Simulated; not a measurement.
**SiH6OF2: nudged elastic band**

- system: SiH6OF2
- method: RKS PBE0-D4/def2-SVP

Figures and captions count atoms from 1; the log counts them from 0 in places.

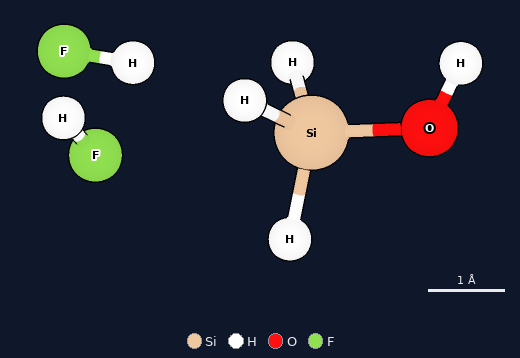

The input geometry (ball-and-stick view, seen at a tilt). Bond lengths as drawn: F–H 0.93 to 0.94 Å, H–O 0.96 Å, H–Si 1.47 to 1.51 Å and O–Si 1.64 Å.

The input:
```yaml
crystal:
  periodic: [false, false, false]
  atoms:
    - {symbol: Si, position_ang: [0.633201, 0.746784, -0.292661]}
    - {symbol: H, position_ang: [-0.846901, 0.476918, -0.179528]}
    - {symbol: H, position_ang: [1.253883, -0.445776, -0.914624]}
    - {symbol: H, position_ang: [1.157090, 1.064363, 1.046543]}
    - {symbol: O, position_ang: [0.842783, 2.093234, -1.211605]}
    - {symbol: H, position_ang: [-0.463984, -1.912116, 1.357211]}
    - {symbol: F, position_ang: [0.425730, -1.703226, 1.545434]}
    - {symbol: H, position_ang: [-1.712764, -0.768384, 0.214870]}
    - {symbol: F, position_ang: [-1.996205, -1.579247, 0.591692]}
    - {symbol: H, position_ang: [0.707170, 2.027448, -2.157334]}
basis:
  gaussian: {orbitals: def2-SVP}
hamiltonian: {xc: pbe0, dispersion: d4}
neb:
  images: 5
  climbing: true
  max_iterations: 40
  initial_path: idpp
  final_atoms:
    - {symbol: Si, position_ang: [1.499659, 0.232372, 0.194113]}
    - {symbol: H, position_ang: [-2.367309, 0.728802, -1.557703]}
    - {symbol: H, position_ang: [1.838181, -0.577830, -0.995728]}
    - {symbol: H, position_ang: [2.615071, 1.047847, 0.703837]}
    - {symbol: O, position_ang: [0.236447, 1.219271, -0.036114]}
    - {symbol: H, position_ang: [-0.574788, -1.389469, 1.143299]}
    - {symbol: F, position_ang: [1.135604, -0.853247, 1.342328]}
    - {symbol: H, position_ang: [-2.410091, 0.127692, -1.113688]}
    - {symbol: F, position_ang: [-1.378442, -1.388185, 0.673986]}
    - {symbol: H, position_ang: [-0.594330, 0.852745, -0.354332]}
```

Run on 4 threads of Arm Neoverse V1, 23 GiB of memory available, shared host.

Run as:
```bash
dft run in.yaml --threads 4 --pin off --events-out ev --progress --plain --max-ram 9574MiB
```

What the program printed:
```
Functional definition: PBE0
  name "PBE0"
  cite "Adamo & Barone, J. Chem. Phys. 110, 6158 (1999) doi:10.1063/1.478522"
  cite "Perdew, Burke & Ernzerhof, Phys. Rev. Lett. 77, 3865 (1996) doi:10.1103/PhysRevLett.77.3865"
  parent pbe
  parameter a = 0.25
  parameter kappa = 0.804
  parameter beta = 0.06672455060314922
  exchange = (1 - a)*pbe_x(kappa = kappa, mu = beta*pi^2/3) + a*exact_x
  correlation = pbe_c(beta = beta)
924 factors; integrals over basis functions are off by at most 5.4e-4 eV
mean field evaluation 1: about -15432.4942 eV, gradient 5.7e1 eV
mean field evaluation 2: about -15425.9130 eV, gradient 8.3e1 eV
mean field evaluation 4: about -15437.6640 eV, gradient 2.8e0 eV
mean field evaluation 8: about -15437.6877 eV, gradient 6.5e-2 eV
mean field -15437.68766424 eV, -567.3245576201 hartree, gradient 1.5e-5 eV, S^2 0.000000; 0 other end points of the search recorded, 0 dependent functions left out
the calculation of the forces begins
reference -15437.68768670 eV, -567.3245584455 hartree; 23, 23 occupied and 67, 67 virtual orbitals, 924 factors
924 factors; integrals over basis functions are off by at most 1.1e-3 eV
mean field evaluation 16: about -15433.8698 eV, gradient 5.6e1 eV
mean field -15438.85178081 eV, -567.3673381151 hartree, gradient 2.1e-5 eV, S^2 0.000000; 0 other end points of the search recorded, 0 dependent functions left out
[... from here on the field's lines of each further geometry are left out, up to the last ...]
WARN: NEB end point (image 0): max|allowed force component| = 4.850e-1 eV/Å (the criterion of neb.relax_end_points is 1.000e-2). That is over neb.f_tol: it is no minimum, so the barrier can be far off. Relax it first
WARN: NEB end point (image 6): max|allowed force component| = 6.738e-1 eV/Å (the criterion of neb.relax_end_points is 1.000e-2). That is over neb.f_tol: it is no minimum, so the barrier can be far off. Relax it first
NEB iter   1: max|band force component| = 3.711e0 eV/Å  barrier→ = 4.6083 eV  barrier← = 5.7826 eV  Δτ_max = 0.2000 Å  (175 SCF iters)
NEB iter   2: max|band force component| = 2.660e0 eV/Å  barrier→ = 2.9222 eV  barrier← = 4.0964 eV  Δτ_max = 0.1017 Å  (151 SCF iters)
NEB iter   3: max|band force component| = 2.525e0 eV/Å  barrier→ = 2.2519 eV  barrier← = 3.4261 eV  Δτ_max = 0.1020 Å  (142 SCF iters)
NEB iter   4: max|band force component| = 2.441e0 eV/Å  barrier→ = 1.7515 eV  barrier← = 2.9257 eV  Δτ_max = 0.1007 Å  (141 SCF iters)
NEB iter   5: max|band force component| = 1.748e0 eV/Å  barrier→ = 1.2249 eV  barrier← = 2.3991 eV  Δτ_max = 0.2000 Å  (135 SCF iters)
NEB iter   6: max|band force component| = 3.126e0 eV/Å  barrier→ = 0.7933 eV  barrier← = 1.9676 eV  Δτ_max = 0.1020 Å  (144 SCF iters)
NEB iter   7: max|band force component| = 7.221e-1 eV/Å  barrier→ = 0.4565 eV  barrier← = 1.6307 eV  Δτ_max = 0.2000 Å  (135 SCF iters)
NEB iter   8: max|band force component| = 6.849e-1 eV/Å  barrier→ = 0.2043 eV  barrier← = 1.3785 eV  Δτ_max = 0.2000 Å  (136 SCF iters)
NEB iter   9: max|band force component| = 3.830e-1 eV/Å  barrier→ = 0.1648 eV  barrier← = 1.3391 eV  CI = image 1  Δτ_max = 0.1993 Å  (138 SCF iters)
NEB iter  10: max|band force component| = 8.884e-1 eV/Å  barrier→ = 0.3221 eV  barrier← = 1.4963 eV  CI = image 1  Δτ_max = 0.1007 Å  (138 SCF iters)
NEB iter  11: max|band force component| = 9.190e-1 eV/Å  barrier→ = 0.3363 eV  barrier← = 1.5105 eV  CI = image 1  Δτ_max = 0.1971 Å  (139 SCF iters)
NEB iter  12: max|band force component| = 9.413e-1 eV/Å  barrier→ = 0.4462 eV  barrier← = 1.6205 eV  CI = image 1  Δτ_max = 0.1963 Å  (141 SCF iters)
NEB iter  13: max|band force component| = 9.696e-1 eV/Å  barrier→ = 0.5969 eV  barrier← = 1.7711 eV  CI = image 1  Δτ_max = 0.2000 Å  (136 SCF iters)
NEB iter  14: max|band force component| = 7.792e-1 eV/Å  barrier→ = 0.8625 eV  barrier← = 2.0367 eV  CI = image 1  Δτ_max = 0.1895 Å  (141 SCF iters)
NEB iter  15: max|band force component| = 4.815e-1 eV/Å  barrier→ = 0.9190 eV  barrier← = 2.0933 eV  CI = image 1  Δτ_max = 0.0971 Å  (133 SCF iters)
NEB iter  16: max|band force component| = 4.093e-1 eV/Å  barrier→ = 0.9003 eV  barrier← = 2.0746 eV  CI = image 1  Δτ_max = 0.1957 Å  (136 SCF iters)
NEB iter  17: max|band force component| = 3.130e-1 eV/Å  barrier→ = 0.8878 eV  barrier← = 2.0620 eV  CI = image 1  Δτ_max = 0.0960 Å  (135 SCF iters)
NEB iter  18: max|band force component| = 2.636e-1 eV/Å  barrier→ = 0.8830 eV  barrier← = 2.0572 eV  CI = image 1  Δτ_max = 0.0982 Å  (135 SCF iters)
NEB iter  19: max|band force component| = 1.343e-1 eV/Å  barrier→ = 0.8806 eV  barrier← = 2.0549 eV  CI = image 1  Δτ_max = 0.0940 Å  (136 SCF iters)
NEB iter  20: max|band force component| = 9.286e-2 eV/Å  barrier→ = 0.8798 eV  barrier← = 2.0541 eV  CI = image 1  Δτ_max = 0.0975 Å  (133 SCF iters)
NEB iter  21: max|band force component| = 9.212e-2 eV/Å  barrier→ = 0.8795 eV  barrier← = 2.0537 eV  CI = image 1  Δτ_max = 0.0490 Å  (136 SCF iters)
NEB iter  22: max|band force component| = 1.176e-1 eV/Å  barrier→ = 0.8793 eV  barrier← = 2.0535 eV  CI = image 1  Δτ_max = 0.0245 Å  (136 SCF iters)
NEB iter  23: max|band force component| = 5.662e-2 eV/Å  barrier→ = 0.8791 eV  barrier← = 2.0534 eV  CI = image 1  Δτ_max = 0.0491 Å  (131 SCF iters)
the calculation of the forces begins
reference -15436.81736738 eV, -567.2925748006 hartree; 23, 23 occupied and 67, 67 virtual orbitals, 926 factors
these checks for a lower state are left out or cut short: stability, starts, cluster_reference, orbital_swaps, neighbouring_geometries, increment
926 factors; integrals over basis functions are off by at most 1.0e-3 eV
mean field -15436.78360777 eV, -567.2913341579 hartree, gradient 2.4e-6 eV, S^2 0.000000; 0 other end points of the search recorded, 0 dependent functions left out
the calculation of the forces begins
reference -15436.78362915 eV, -567.2913349436 hartree; 23, 23 occupied and 67, 67 virtual orbitals, 926 factors
NEB iter  24: max|band force component| = 4.077e-2 eV/Å  barrier→ = 0.8791 eV  barrier← = 2.0534 eV  CI = image 1  CI's point: of a kind that is not told: the force calls were inconclusive, a negative curvature could not be distinguished from the path's own, the only one lies far off the path, or fixed occupations may fill a level only in part  Δτ_max = 0.0000 Å  (1083 SCF iters)
```

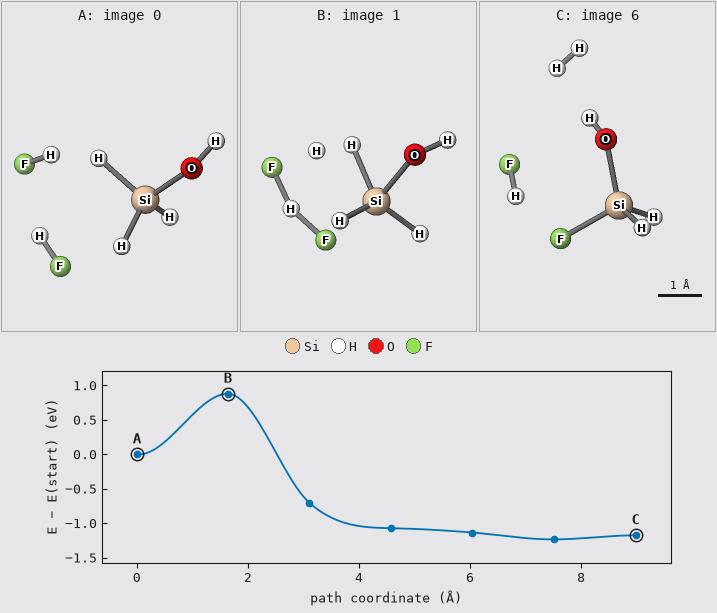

Images of the last band (counted from 0; ball-and-stick, seen at a tilt) above the energy along the path; the line is a cubic interpolation that uses the forces. The highest image is number 1, 0.879 eV above the start and 2.053 eV above the end (the climbing image); the end lies 1.174 eV below the start. The path is 8.98 Å long. The band converged in 24 iterations. The end points carry forces over 0.1 eV/Å, so they aren't fully relaxed minima and the barriers are approximate.

```
WARN: NEB end point (image 6): the path dips 0.059851 eV below it before the top, so the barrier from the dip is that much higher. The path crosses a lower well, or the end point is a saddle point, which neb.relax_end_points tests for
Total energy: -15436.90701247 eV, -567.2958691967 hartree
Atom 0 at     0.698635     0.339427    -0.056087 Å, force    -0.000080     0.003346    -0.001314 eV/Å
Atom 1 at    -0.931187     0.157496    -0.461696 Å, force    -0.000714    -0.000234     0.000146 eV/Å
Atom 2 at     1.621209    -0.426133    -0.935927 Å, force     0.000137     0.000162    -0.000263 eV/Å
Atom 3 at     0.942097     0.856029     1.305830 Å, force    -0.000784    -0.000504    -0.000017 eV/Å
Atom 4 at     0.580020     1.818316    -0.850441 Å, force     0.000305    -0.007969    -0.001674 eV/Å
Atom 5 at    -0.726870    -1.496832     0.996409 Å, force    -0.002581     0.001225     0.000342 eV/Å
Atom 6 at     0.420683    -1.356200     0.773394 Å, force     0.001323    -0.000279     0.001328 eV/Å
Atom 7 at    -1.385462    -0.407063     0.122092 Å, force     0.002019     0.003591     0.001695 eV/Å
Atom 8 at    -1.797149    -1.269041     0.918302 Å, force     0.000722    -0.003062    -0.001500 eV/Å
Atom 9 at     0.578026     1.784000    -1.811877 Å, force    -0.000348     0.003724     0.001256 eV/Å
Dipole moment:     0.009623    -0.006530    -0.355182 e Å
```

The last band as extended XYZ (Å, eV, eV/Å):
```
10
Properties=species:S:1:pos:R:3:forces:R:3 image=0 energy=-15437.78611
Si    0.6332    0.7468   -0.2927   -0.0725  -0.3379   0.2564
H    -0.8469    0.4769   -0.1795   -0.1126  -0.0710   0.0550
H     1.2539   -0.4458   -0.9146    0.0572  -0.1457  -0.0457
H     1.1571    1.0644    1.0465    0.0306  -0.0014   0.1349
O     0.8428    2.0932   -1.2116    0.1153   0.4850  -0.1855
H    -0.4640   -1.9121    1.3572   -0.0899   0.0416  -0.0507
F     0.4257   -1.7032    1.5454   -0.0115   0.0542  -0.0524
H    -1.7128   -0.7684    0.2149   -0.0074  -0.0371   0.0210
F    -1.9962   -1.5792    0.5917    0.1153   0.0149   0.0253
H     0.7072    2.0274   -2.1573   -0.0244  -0.0026  -0.1583
10
Properties=species:S:1:pos:R:3:forces:R:3 image=1 energy=-15436.90699
Si    0.6986    0.3394   -0.0561   -0.0001   0.0033  -0.0013
H    -0.9312    0.1575   -0.4617   -0.0007  -0.0002   0.0001
H     1.6212   -0.4261   -0.9359    0.0001   0.0002  -0.0003
H     0.9421    0.8560    1.3058   -0.0008  -0.0005   0.0000
O     0.5800    1.8183   -0.8504    0.0003  -0.0080  -0.0017
H    -0.7269   -1.4968    0.9964   -0.0026   0.0012   0.0003
F     0.4207   -1.3562    0.7734    0.0013  -0.0003   0.0013
H    -1.3855   -0.4071    0.1221    0.0020   0.0036   0.0017
F    -1.7971   -1.2690    0.9183    0.0007  -0.0031  -0.0015
H     0.5780    1.7840   -1.8119   -0.0003   0.0037   0.0013
10
Properties=species:S:1:pos:R:3:forces:R:3 image=2 energy=-15438.48683
Si    1.1648    0.2959    0.0794    0.2783  -0.0146   0.0643
H    -1.4441    0.3956   -0.6189   -0.3019   0.1000  -0.0833
H     2.2673   -0.2195   -0.7569    0.3636   0.1092   0.0951
H     1.3427    0.7628    1.4644    0.2366   0.0115   0.0468
O     0.5092    1.5960   -0.6926   -0.0906  -0.1626   0.0178
H    -1.0576   -1.5865    0.9199   -0.1565  -0.0275   0.0259
F     0.3608   -1.1322    0.3044   -0.0100   0.1810  -0.2245
H    -1.7584   -0.1540   -0.2005   -0.2063   0.1235  -0.1523
F    -1.9611   -1.6322    1.1502   -0.0609  -0.2015   0.2010
H     0.5764    1.6740   -1.6493   -0.0522  -0.1190   0.0093
10
Properties=species:S:1:pos:R:3:forces:R:3 image=3 energy=-15438.85743
Si    1.4984    0.2492    0.2515    0.0030   0.0103  -0.0089
H    -2.2082    0.6665   -1.0002   -0.0149  -0.0007  -0.0077
H     2.6279   -0.2426   -0.5773    0.0044   0.0010  -0.0006
H     1.8794    0.7035    1.6043    0.0104  -0.0010   0.0003
O     0.6645    1.4730   -0.4509   -0.0039   0.0001   0.0065
H    -1.0882   -1.5333    0.7638   -0.0028   0.0023   0.0011
F     0.5278   -1.0680    0.4307    0.0023  -0.0088   0.0048
H    -2.2336    0.0512   -0.5514   -0.0063   0.0015  -0.0063
F    -1.9999   -1.6764    0.8779    0.0030   0.0049  -0.0018
H     0.3318    1.3769   -1.3484    0.0047  -0.0097   0.0125
10
Properties=species:S:1:pos:R:3:forces:R:3 image=4 energy=-15438.92048
Si    1.4931    0.1797    0.4506    0.0094  -0.0032   0.0044
H    -2.1753    0.8934   -1.3946    0.0025   0.0073  -0.0237
H     2.3476   -0.5952   -0.4842   -0.0180  -0.0114  -0.0093
H     2.2375    0.8595    1.5305    0.0272   0.0058  -0.0116
O     0.5606    1.3058   -0.2829   -0.0176   0.0032   0.0161
H    -1.0247   -1.4401    0.7142    0.0106  -0.0012  -0.0028
F     0.5351   -0.9507    1.1754    0.0001   0.0047   0.0329
H    -2.0853    0.2601   -0.9778    0.0054   0.0068  -0.0102
F    -1.8081   -1.5693    0.2268    0.0146   0.0092  -0.0196
H    -0.0805    1.0569   -0.9581   -0.0343  -0.0212   0.0238
10
Properties=species:S:1:pos:R:3:forces:R:3 image=5 energy=-15439.02020
Si    1.4542    0.0423    0.6445   -0.0071  -0.0209   0.0116
H    -2.3757    1.2597   -1.6386   -0.0015  -0.0016   0.0004
H     2.1915   -0.9752   -0.1457    0.0009   0.0003  -0.0008
H     2.3268    0.8781    1.4968   -0.0015  -0.0007   0.0016
O     0.5033    1.0368   -0.2417    0.0080   0.0414  -0.0081
H    -0.8246   -1.2941    0.5946   -0.0005   0.0001   0.0037
F     0.4775   -0.8387    1.6509    0.0068   0.0033  -0.0049
H    -2.4061    0.5591   -1.3425    0.0024  -0.0011   0.0037
F    -1.1345   -1.2750   -0.2883   -0.0036  -0.0006  -0.0043
H    -0.2125    0.6068   -0.7302   -0.0039  -0.0201  -0.0030
10
Properties=species:S:1:pos:R:3:forces:R:3 image=6 energy=-15438.96035
Si    1.3964    0.0856    0.6192    0.6738   0.1912  -0.2976
H    -1.7989    1.0780   -2.0405    0.1341   0.4098  -0.2109
H     2.0099   -0.6250   -0.5233    0.0739  -0.0674  -0.1018
H     2.3668    0.7493    1.5062    0.0941   0.0462   0.0628
O     0.3004    1.1927    0.1765   -0.3538   0.4762  -0.0938
H    -0.9419   -1.4456    0.7689    0.0280   0.0030   0.0495
F     0.6711   -1.0768    1.4865   -0.4880  -0.6594   0.4611
H    -1.9949    0.4406   -1.7004   -0.1036  -0.4348   0.2547
F    -1.5820   -1.3297    0.1034    0.1084   0.0946  -0.0403
H    -0.4269    0.9309   -0.3964   -0.1668  -0.0594  -0.0837
```

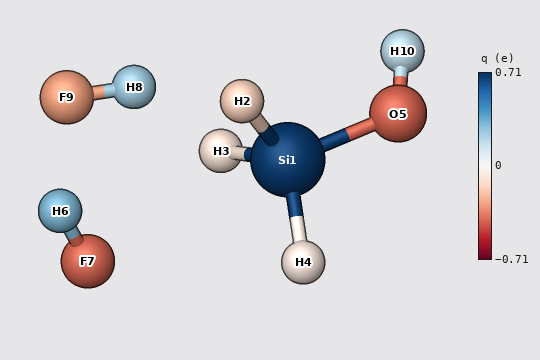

Mulliken charges, as the colour of each atom (ball-and-stick view, seen at a tilt; atoms are numbered from 1 in the order of the input). By element: Si +0.68, H −0.16 to +0.32, O −0.41 and F −0.41 to −0.29 e.

Results in brief:

- outcome: converged
- highest image above the start: 0.879 eV
- highest image above the end: 2.053 eV
- dipole moment (one image of the band): 1.71 D
- wall time: 2.4 min (CPU time 8.6 min)
- peak memory: 0.5 GiB
